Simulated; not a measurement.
**Pb_Si (0) in a 126-atom cell of Si3N4 (P6_3/m)**

Aim: the structure, spin and electronic states of Pb_Si in Si3N4 (P6_3/m) with charge 0. The model is a cell of 126 host atoms with 1 Si taken out and 1 Pb put in.

Method: plane-wave PAW DFT, PBEsol; relaxation and single points of a defect supercell.

## (1) Starting point

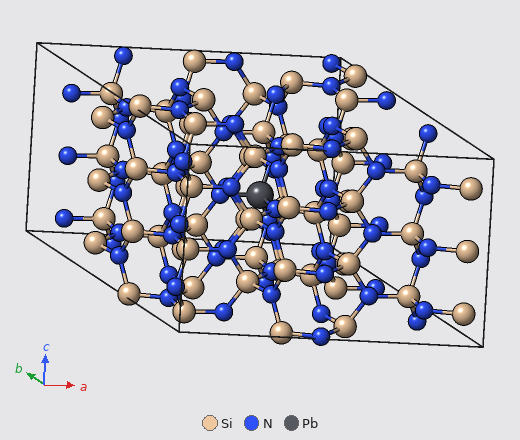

The cell as given, slightly off an axis (silicon light orange, nitrogen blue, lead dark grey). Some periodic images of atoms are drawn too.

The cell holds 126 atoms: 53 Si, 72 N and 1 Pb. Cell: a = 13.206 Å, b = 13.206 Å, c = 8.731 Å, α = 90.0°, β = 90.0°, γ = 120.0°. It derives from Si3N4 (space group P6_3/m). Nearest the centre at fractional (0.353, 0.473, 0.583): Pb44 at 0.00 Å, N62 at 1.73 Å, N113 at 1.74 Å, N71 at 1.74 Å, N67 at 1.74 Å, Si86 at 2.91 Å, Si2 at 2.91 Å, Si56 at 3.00 Å.

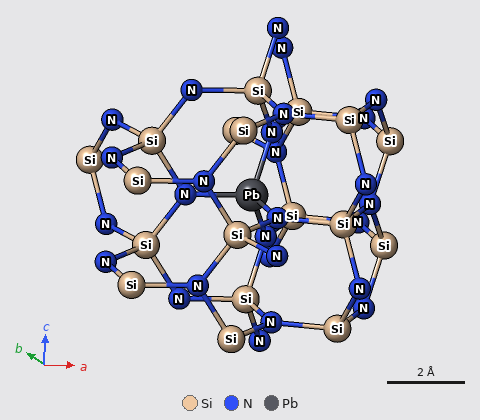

The atoms within 5 Å of the centre.

Known beforehand: the electronic dielectric constant, (4.29, 4.29, 4.37), and the static one, (8.29, 8.29, 8.25), from a response run on this crystal (DFPT, PBEsol) at that run's own cell.

The cell's shortest repeat is 8.7 Å.

The total moment is held at 2 μB.

## (2) Relaxing the atoms, PBEsol

Random displacements of about 0.05 Å break the site symmetry at the start, so that the relaxation can reach a distorted minimum if there is one. Forces are taken at one point at (¼, ¼, ¼). The moment is locked at 2 μB to get this spin state; other moments, where tried, are runs of their own.

File q0_M2.relax/input.yaml:

```yaml
crystal:
  lattice:
    - [11.43668588, 6.60297367, 0.0]
    - [-11.43668588, 6.60297367, 0.0]
    - [0.0, 0.0, 8.73076733]
  atoms:
    - { symbol: Si, position: [0.01950046, 0.80655545, 0.25] }
    - { symbol: Si, position: [0.3528338, 0.47322211, 0.25] }
    - { symbol: Si, position: [0.68616713, 0.13988878, 0.25] }
    - { symbol: Si, position: [0.21294502, 0.01950046, 0.08333333] }
    - { symbol: Si, position: [0.54627835, 0.68616713, 0.08333333] }
    - { symbol: Si, position: [0.87961168, 0.3528338, 0.08333333] }
    - { symbol: Si, position: [0.13988878, 0.45372165, 0.08333333] }
    - { symbol: Si, position: [0.47322211, 0.12038832, 0.08333333] }
    - { symbol: Si, position: [0.80655545, 0.78705498, 0.08333333] }
    - { symbol: Si, position: [0.19344455, 0.21294502, 0.25] }
    - { symbol: Si, position: [0.52677789, 0.87961168, 0.25] }
    - { symbol: Si, position: [0.86011122, 0.54627835, 0.25] }
    - { symbol: Si, position: [0.12038832, 0.6471662, 0.25] }
    - { symbol: Si, position: [0.45372165, 0.31383287, 0.25] }
    - { symbol: Si, position: [0.78705498, 0.98049954, 0.25] }
    - { symbol: Si, position: [0.31383287, 0.86011122, 0.08333333] }
    - { symbol: Si, position: [0.6471662, 0.52677789, 0.08333333] }
    - { symbol: Si, position: [0.98049954, 0.19344455, 0.08333333] }
    - { symbol: "N", position: [0.0, 0.66666667, 0.25] }
    - { symbol: "N", position: [0.33333333, 0.33333333, 0.25] }
    - { symbol: "N", position: [0.66666667, 0.0, 0.25] }
    - { symbol: "N", position: [0.0, 0.33333333, 0.08333333] }
    - { symbol: "N", position: [0.33333333, 0.0, 0.08333333] }
    - { symbol: "N", position: [0.66666667, 0.66666667, 0.08333333] }
    - { symbol: "N", position: [0.21345843, 0.45653274, 0.25] }
    - { symbol: "N", position: [0.54679176, 0.12319941, 0.25] }
    - { symbol: "N", position: [0.8801251, 0.78986608, 0.25] }
    - { symbol: "N", position: [0.09025902, 0.8801251, 0.08333333] }
    - { symbol: "N", position: [0.42359235, 0.54679176, 0.08333333] }
    - { symbol: "N", position: [0.75692569, 0.21345843, 0.08333333] }
    - { symbol: "N", position: [0.12319941, 0.57640765, 0.08333333] }
    - { symbol: "N", position: [0.45653274, 0.24307431, 0.08333333] }
    - { symbol: "N", position: [0.78986608, 0.90974098, 0.08333333] }
    - { symbol: "N", position: [0.21013392, 0.09025902, 0.25] }
    - { symbol: "N", position: [0.54346726, 0.75692569, 0.25] }
    - { symbol: "N", position: [0.87680059, 0.42359235, 0.25] }
    - { symbol: "N", position: [0.1198749, 0.21013392, 0.08333333] }
    - { symbol: "N", position: [0.45320824, 0.87680059, 0.08333333] }
    - { symbol: "N", position: [0.78654157, 0.54346726, 0.08333333] }
    - { symbol: "N", position: [0.24307431, 0.78654157, 0.25] }
    - { symbol: "N", position: [0.57640765, 0.45320824, 0.25] }
    - { symbol: "N", position: [0.90974098, 0.1198749, 0.25] }
    - { symbol: Si, position: [0.01950046, 0.80655545, 0.58333333] }
    - { symbol: Pb, position: [0.3528338, 0.47322211, 0.58333333] }
    - { symbol: Si, position: [0.68616713, 0.13988878, 0.58333333] }
    - { symbol: Si, position: [0.21294502, 0.01950046, 0.41666667] }
    - { symbol: Si, position: [0.54627835, 0.68616713, 0.41666667] }
    - { symbol: Si, position: [0.87961168, 0.3528338, 0.41666667] }
    - { symbol: Si, position: [0.13988878, 0.45372165, 0.41666667] }
    - { symbol: Si, position: [0.47322211, 0.12038832, 0.41666667] }
    - { symbol: Si, position: [0.80655545, 0.78705498, 0.41666667] }
    - { symbol: Si, position: [0.19344455, 0.21294502, 0.58333333] }
    - { symbol: Si, position: [0.52677789, 0.87961168, 0.58333333] }
    - { symbol: Si, position: [0.86011122, 0.54627835, 0.58333333] }
    - { symbol: Si, position: [0.12038832, 0.6471662, 0.58333333] }
    - { symbol: Si, position: [0.45372165, 0.31383287, 0.58333333] }
    - { symbol: Si, position: [0.78705498, 0.98049954, 0.58333333] }
    - { symbol: Si, position: [0.31383287, 0.86011122, 0.41666667] }
    - { symbol: Si, position: [0.6471662, 0.52677789, 0.41666667] }
    - { symbol: Si, position: [0.98049954, 0.19344455, 0.41666667] }
    - { symbol: "N", position: [0.0, 0.66666667, 0.58333333] }
    - { symbol: "N", position: [0.33333333, 0.33333333, 0.58333333] }
    - { symbol: "N", position: [0.66666667, 0.0, 0.58333333] }
    - { symbol: "N", position: [0.0, 0.33333333, 0.41666667] }
    - { symbol: "N", position: [0.33333333, 0.0, 0.41666667] }
    - { symbol: "N", position: [0.66666667, 0.66666667, 0.41666667] }
    - { symbol: "N", position: [0.21345843, 0.45653274, 0.58333333] }
    - { symbol: "N", position: [0.54679176, 0.12319941, 0.58333333] }
    - { symbol: "N", position: [0.8801251, 0.78986608, 0.58333333] }
    - { symbol: "N", position: [0.09025902, 0.8801251, 0.41666667] }
    - { symbol: "N", position: [0.42359235, 0.54679176, 0.41666667] }
    - { symbol: "N", position: [0.75692569, 0.21345843, 0.41666667] }
    - { symbol: "N", position: [0.12319941, 0.57640765, 0.41666667] }
    - { symbol: "N", position: [0.45653274, 0.24307431, 0.41666667] }
    - { symbol: "N", position: [0.78986608, 0.90974098, 0.41666667] }
    - { symbol: "N", position: [0.21013392, 0.09025902, 0.58333333] }
    - { symbol: "N", position: [0.54346726, 0.75692569, 0.58333333] }
    - { symbol: "N", position: [0.87680059, 0.42359235, 0.58333333] }
    - { symbol: "N", position: [0.1198749, 0.21013392, 0.41666667] }
    - { symbol: "N", position: [0.45320824, 0.87680059, 0.41666667] }
    - { symbol: "N", position: [0.78654157, 0.54346726, 0.41666667] }
    - { symbol: "N", position: [0.24307431, 0.78654157, 0.58333333] }
    - { symbol: "N", position: [0.57640765, 0.45320824, 0.58333333] }
    - { symbol: "N", position: [0.90974098, 0.1198749, 0.58333333] }
    - { symbol: Si, position: [0.01950046, 0.80655545, 0.91666667] }
    - { symbol: Si, position: [0.3528338, 0.47322211, 0.91666667] }
    - { symbol: Si, position: [0.68616713, 0.13988878, 0.91666667] }
    - { symbol: Si, position: [0.21294502, 0.01950046, 0.75] }
    - { symbol: Si, position: [0.54627835, 0.68616713, 0.75] }
    - { symbol: Si, position: [0.87961168, 0.3528338, 0.75] }
    - { symbol: Si, position: [0.13988878, 0.45372165, 0.75] }
    - { symbol: Si, position: [0.47322211, 0.12038832, 0.75] }
    - { symbol: Si, position: [0.80655545, 0.78705498, 0.75] }
    - { symbol: Si, position: [0.19344455, 0.21294502, 0.91666667] }
    - { symbol: Si, position: [0.52677789, 0.87961168, 0.91666667] }
    - { symbol: Si, position: [0.86011122, 0.54627835, 0.91666667] }
    - { symbol: Si, position: [0.12038832, 0.6471662, 0.91666667] }
    - { symbol: Si, position: [0.45372165, 0.31383287, 0.91666667] }
    - { symbol: Si, position: [0.78705498, 0.98049954, 0.91666667] }
    - { symbol: Si, position: [0.31383287, 0.86011122, 0.75] }
    - { symbol: Si, position: [0.6471662, 0.52677789, 0.75] }
    - { symbol: Si, position: [0.98049954, 0.19344455, 0.75] }
    - { symbol: "N", position: [0.0, 0.66666667, 0.91666667] }
    - { symbol: "N", position: [0.33333333, 0.33333333, 0.91666667] }
    - { symbol: "N", position: [0.66666667, 0.0, 0.91666667] }
    - { symbol: "N", position: [0.0, 0.33333333, 0.75] }
    - { symbol: "N", position: [0.33333333, 0.0, 0.75] }
    - { symbol: "N", position: [0.66666667, 0.66666667, 0.75] }
    - { symbol: "N", position: [0.21345843, 0.45653274, 0.91666667] }
    - { symbol: "N", position: [0.54679176, 0.12319941, 0.91666667] }
    - { symbol: "N", position: [0.8801251, 0.78986608, 0.91666667] }
    - { symbol: "N", position: [0.09025902, 0.8801251, 0.75] }
    - { symbol: "N", position: [0.42359235, 0.54679176, 0.75] }
    - { symbol: "N", position: [0.75692569, 0.21345843, 0.75] }
    - { symbol: "N", position: [0.12319941, 0.57640765, 0.75] }
    - { symbol: "N", position: [0.45653274, 0.24307431, 0.75] }
    - { symbol: "N", position: [0.78986608, 0.90974098, 0.75] }
    - { symbol: "N", position: [0.21013392, 0.09025902, 0.91666667] }
    - { symbol: "N", position: [0.54346726, 0.75692569, 0.91666667] }
    - { symbol: "N", position: [0.87680059, 0.42359235, 0.91666667] }
    - { symbol: "N", position: [0.1198749, 0.21013392, 0.75] }
    - { symbol: "N", position: [0.45320824, 0.87680059, 0.75] }
    - { symbol: "N", position: [0.78654157, 0.54346726, 0.75] }
    - { symbol: "N", position: [0.24307431, 0.78654157, 0.91666667] }
    - { symbol: "N", position: [0.57640765, 0.45320824, 0.91666667] }
    - { symbol: "N", position: [0.90974098, 0.1198749, 0.91666667] }
  host:
    repeats: [1, 1, 3]
    atoms:
      - { symbol: Si, position: [0.01950046, 0.80655545, 0.75] }
      - { symbol: Si, position: [0.3528338, 0.47322211, 0.75] }
      # ... 40 more atoms of the perfect host
basis:
  ecutwfc: 420
  xc_grid: 2
hamiltonian:
  xc: pbesol
  pseudopotentials: { kind: paw, paw: { folder: soft_1 }, xc_functional: pbe }
kpoints:
  mp_grid: { grid: [1, 1, 1], shift: [0.25, 0.25, 0.25] }
magnetization:
  spin_polarized: true
  initial_magnetization: 2
  spin_locking: { lock_magnetization: hard }
scf:
  occupations: { method: fixed }
  max_iter: 100
output:
  forces: true
  charged_corrections:
    epsilon: [4.29, 4.29, 4.37]
    static_epsilon: [8.29, 8.29, 8.25]
    defect_position: [0.352834, 0.473222, 0.583333]
relax:
  f_tol: 0.02
  max_steps: 80
  random_displacement: { amplitude: 0.05, seed: 5517 }
checkpoint:
  write: "../q0_M2.relax.run"
  compress: false
  write_wavefunctions: true
  write_every: 100000
```

Command:

```
$ dft run input.yaml --threads 4 --pin off --max-ram 15073MiB --backend cpu --events-out ev --progress --plain --runs-dir out
```

Numbers of over 12 decimals in the logs are rounded to 6 here.

Output:

```text
[... repeated set-up lines and file paths are left out, and long positions are rounded to six places ...]
Engine: dft, x86_64-unknown-linux-gnu
Pseudopotentials: kind: paw
Pseudopotential: Si, paw, valence charge 4, recommended cutoff 420 eV (normal), soft_1/Si.paw
Pseudopotential: N, paw, valence charge 5, recommended cutoff 420 eV (normal), soft_1/N.paw
Pseudopotential: Pb, paw, valence charge 14, recommended cutoff 420 eV (normal), soft_1/Pb.paw
Functional definition: PBEsol
  exchange = pbesol_x
  correlation = pbesol_c
Crystal: 126 atoms, lattice volume = 1318.628 Å³
Basis set: ecut = 420 eV, 25805 PW (Γ), exchange–correlation on 180×180×120 points (8 copies of the dense FFT grid, shifted against one another)
Bands: 420, of which v1, the nominal top of the filled ones, is band 293 counted from 1 (292 counted from 0)
Symmetry: 1 space group operations
k-points: 1
Non-local potential: Si, projectors of the file, l = 0: 2, l = 1: 2, l = 2: 1
Non-local potential: N, projectors of the file, l = 0: 2, l = 1: 2, l = 2: 1
Non-local potential: Pb, projectors of the file, l = 0: 2, l = 1: 2, l = 2: 2, l = 3: 1
PAW form: soft (Blöchl's): semilocal exchange-correlation on the pseudo side does not see the compensation charge
PAW frozen core: Si, regenerated for the run's functional, and the local potential with it (the file was generated under x = pbe(κ = 0.804, μ = 0.219515), c = pbe(β = 0.066725))
PAW frozen core: N, regenerated for the run's functional, and the local potential with it (the file was generated under x = pbe(κ = 0.804, μ = 0.219515), c = pbe(β = 0.066725))
PAW frozen core: Pb, regenerated for the run's functional, and the local potential with it (the file was generated under x = pbe(κ = 0.804, μ = 0.219515), c = pbe(β = 0.066725))
PAW one-centre angular grid: Si, 110 points (default); XC on 64 Gauss nodes
PAW one-centre angular grid: N, 110 points (default); XC on 64 Gauss nodes
PAW one-centre angular grid: Pb, 590 points (default); XC on 64 Gauss nodes
Initial density: superposition of atomic densities (chi_scale 0.1, normalization cell, long waves kept (reshape's long-wave potential 0.18 eV rms))
Starting moments: Σ|m| = 2 μB on 126 of 126 sites
Initial wavefunctions: pseudopotential atomic-orbital guess
Functional: x = pbesol(κ = 0.804, μ = 0.123457), c = pbesol(β = 0.046)
SCF iter   1: F=—  HF=-72172.639539 eV  |F-HF|=—  |Δ(HF+E_count)|=         —  Δρ=7.46e-2 (↑7.46e-2 ↓7.45e-2)  dr2=3.08e2  dr2_m=1.44e-1  M=2.000 μB ∫|m|=2.004 μB  β_m=0.30  ethr=3.10e-3  ⟨swp⟩=7.0  Hψ=3482  notcnv=0  defer=240
preconditioner: auto → Resta (q_TF=auto, 2.383 Å⁻¹)  ε∞=3.6  [insulator: Δε(μ)=0.050 eV  Ē_g=15.495 eV  n_scr=282 (ndim 8)  ℏωp=24.8 eV  f_vac=0.010  ε∞_Penn≈3.6]
spin=Collinear: Resta preconditioning applied to the charge; magnetization (m = ρ↑ − ρ↓) channel mixes plain (no charge-response kernel on spin).
SCF iter   2: F=—  HF=-72098.253177 eV  |F-HF|=—  |Δ(HF+E_count)|=    7.44e1  Δρ=3.83e-2 (↑3.77e-2 ↓3.83e-2)  dr2=7.73e1  dr2_m=8.63e-2  M=2.000 μB ∫|m|=2.009 μB  β_m=0.44  ethr=3.10e-3  ⟨swp⟩=4.0  Hψ=1862  notcnv=0  defer=245
SCF iter   3: F=—  HF=-72077.182831 eV  |F-HF|=—  |Δ(HF+E_count)|=    2.11e1  Δρ=1.61e-2 (↑1.45e-2 ↓1.61e-2)  dr2=8.86e0  dr2_m=1.05e-1  M=2.000 μB ∫|m|=2.197 μB  β_m=0.55  ethr=3.10e-3  ⟨swp⟩=5.0  Hψ=1346  notcnv=0  defer=248
SCF iter   4: F=—  HF=-72076.119354 eV  |F-HF|=—  |Δ(HF+E_count)|=    1.06e0  Δρ=9.71e-3 (↑6.94e-3 ↓9.71e-3)  dr2=3.84e0  dr2_m=9.73e-2  M=2.000 μB ∫|m|=2.055 μB  β_m=0.58  ethr=1.51e-3  ⟨swp⟩=4.0  Hψ=1334  notcnv=0  defer=249
SCF iter   5: F=—  HF=-72075.794906 eV  |F-HF|=—  |Δ(HF+E_count)|=   3.24e-1  Δρ=4.34e-3 (↑2.00e-3 ↓4.34e-3)  dr2=8.65e-1  dr2_m=4.22e-2  M=2.000 μB ∫|m|=2.052 μB  β_m=0.54  ethr=6.55e-4  ⟨swp⟩=5.5  Hψ=1317  notcnv=0  defer=250
[...]
relax step   6: F+E_penalty+E_count = -72090.02468412 eV  Δ(F+E_penalty+E_count) = -1.879e-2 eV  max|allowed force component| = 5.617e-2 eV/Å  Δτ_max = 0.0236 Å  (11 SCF iters, dr2 threshold 4.96e-6 eV, accepted)
[...]
relax step   8: F+E_penalty+E_count = -72090.02640142 eV  Δ(F+E_penalty+E_count) = -3.075e-4 eV  max|allowed force component| = 1.771e-2 eV/Å  Δτ_max = 0.0028 Å  (9 SCF iters, accepted)
NSCF: frozen V_eff on 1 k-points
[...]
SCF converged after 9 iterations
Stability checked in part: among states of this total moment the steps that led to this state did not find it unstable. No probe was made; neither looks for a lower state of another moment (fixed_total_moment; see scf.lower_state_search)
Magnetization: 2.0000 μB (294.0000 up, 292.0000 down)
Absolute magnetization: 2.0959 μB (∫|ρ↑−ρ↓|, with the PAW one-centre terms)
Spin contamination: 0.0025 ħ² per cell (⟨S²⟩ above its minimum at these occupations)
Per-site moments (μB) at R_I (Å): [(2.8974584470794917e-5, 0.710745), (0.000337941, 0.685955), (0.000125632, 0.708614), [... 123 left out ...]
Free energy (F): -72090.026401 eV
Harris-Foulkes:  -72090.026401 eV  (|F-HF|=6.10e-9)
Internal energy: -72090.026401 eV  (E = F + TS)
E sigma→0 (E₀):  -72090.026401 eV
Fermi energy:    9.456284 (↑ 10.765981, ↓ 8.107342) eV
--- Per-component energies (eV) ---
  E_band       = 508.923178
  E_kinetic    = 12232.639912
  E_local      = -19412.179121  (includes V_loc(G=0)·N_el)
  E_nonlocal   = 3970.582988
  E_hartree    = 6912.823893
  E_xc         = -7529.699418
  E_vxc        = -8231.484592  (∫ρ·V_xc dr)
  E_paw        = -45547.376876  (= ΣΔE_a)
  E_vpaw       = -1876.348391  (= ΣTr[D̂ρ^β])
  E_aug_tail   = 0.064849  (compensation charges beyond the density's cutoff)
  E_ewald      = -22720.640630
  E_core_change = 3.758002  (= ΣΔE_core)
  E_smearing   = -0.000000  (= −TS)
  E_closure    = 0.000000  (closes the sum)
  Σ components = -72090.026401   (vs F -72090.026401, Δ=0.00e0)
--- Forces (eV/Å), atoms counted from 1 ---
  atom   1  Si     0.00024687    -0.00107671     0.00117051
  atom   2  Si    -0.00081357    -0.00738335    -0.00022424
  [... 41 atoms left out ...]
  atom  44  Pb     0.00264018    -0.00724516     0.00230501
  [... 2 atoms left out ...]
  atom  47  Si    -0.00009739     0.00054499     0.00096425
  [... 4 atoms left out ...]
  atom  52  Si    -0.00177400    -0.00362278    -0.00092125
  [... 3 atoms left out ...]
  atom  56  Si     0.00426368     0.00573550    -0.00047051
  [... 5 atoms left out ...]
  atom  62  N     -0.01770848     0.00348100     0.00183625
  [... 4 atoms left out ...]
  atom  67  N     -0.00459032    -0.00199676     0.00167244
  [... 3 atoms left out ...]
  atom  71  N      0.00252540     0.01070192     0.00031626
  [... 14 atoms left out ...]
  atom  86  Si     0.00061670    -0.00461030     0.00040837
  [... 26 atoms left out ...]
  atom 113  N      0.00079674     0.00535258    -0.00417999
  [... 13 atoms left out ...]
  max |Σ_I F_I| component: 2.20e-5 eV/Å
--- Band table (eV) ---
  k-point 0 ↑: bands = ["-9.7352", "-9.5952", "-9.5032", "-9.1018", [... 412 left out ...] "17.3258", "17.3685", "17.3944", "17.4204"]
  k-point 0 ↓: bands = ["-9.7230", "-9.5850", "-9.4772", "-9.0877", [... 412 left out ...] "17.3393", "17.3779", "17.4060", "17.4290"]
--- Relaxed structure (8 steps of the walk, 8 accepted, 0 SCFs on fresh bases) ---
  F+E_penalty+E_count = -72090.02640142 eV   max|allowed force component| = 1.771e-2 eV/Å
  atoms:
    - { symbol: Si, position: [0.019410, 0.805818, 0.248242] }
    - { symbol: Si, position: [0.353020, 0.476631, 0.245366] }
    [... 41 atoms left out ...]
    - { symbol: Pb, position: [0.357155, 0.477369, 0.583922] }
    [... 2 atoms left out ...]
    - { symbol: Si, position: [0.558094, 0.696332, 0.409896] }
    [... 4 atoms left out ...]
    - { symbol: Si, position: [0.185697, 0.199308, 0.583447] }
    [... 3 atoms left out ...]
    - { symbol: Si, position: [0.458980, 0.307848, 0.583425] }
    [... 5 atoms left out ...]
    - { symbol: N, position: [0.328480, 0.301509, 0.582945] }
    [... 4 atoms left out ...]
    - { symbol: N, position: [0.181176, 0.445837, 0.583298] }
    [... 3 atoms left out ...]
    - { symbol: N, position: [0.446490, 0.560888, 0.379773] }
    [... 14 atoms left out ...]
    - { symbol: Si, position: [0.353006, 0.476640, 0.921523] }
    [... 26 atoms left out ...]
    - { symbol: N, position: [0.447219, 0.560962, 0.787786] }
    [... 13 atoms left out ...]
```

It took 6.7 min on 4 threads of Intel Xeon Platinum 8559C (Emerald Rapids), shared host; peak memory 5.7 GiB; 25 min of CPU time.

[end of part 1 of 2]

[Logs are printed without paths, hosts, clocks, repeated set-up lines and the standing remarks that a program may print on its own settings, such as how far it seeks lower states.]

[Hosts, paths, dates, database ids (printed as entryN), source tags and the programs' standing remarks are cut or masked in the printed files.]

[A defect's name tells the site on which it was built; relaxed atoms can leave that site.]

[For some hosts the program warned that the k-mesh of the response run may be too coarse for force constants and the static dielectric constant; such warnings are not shown here.]
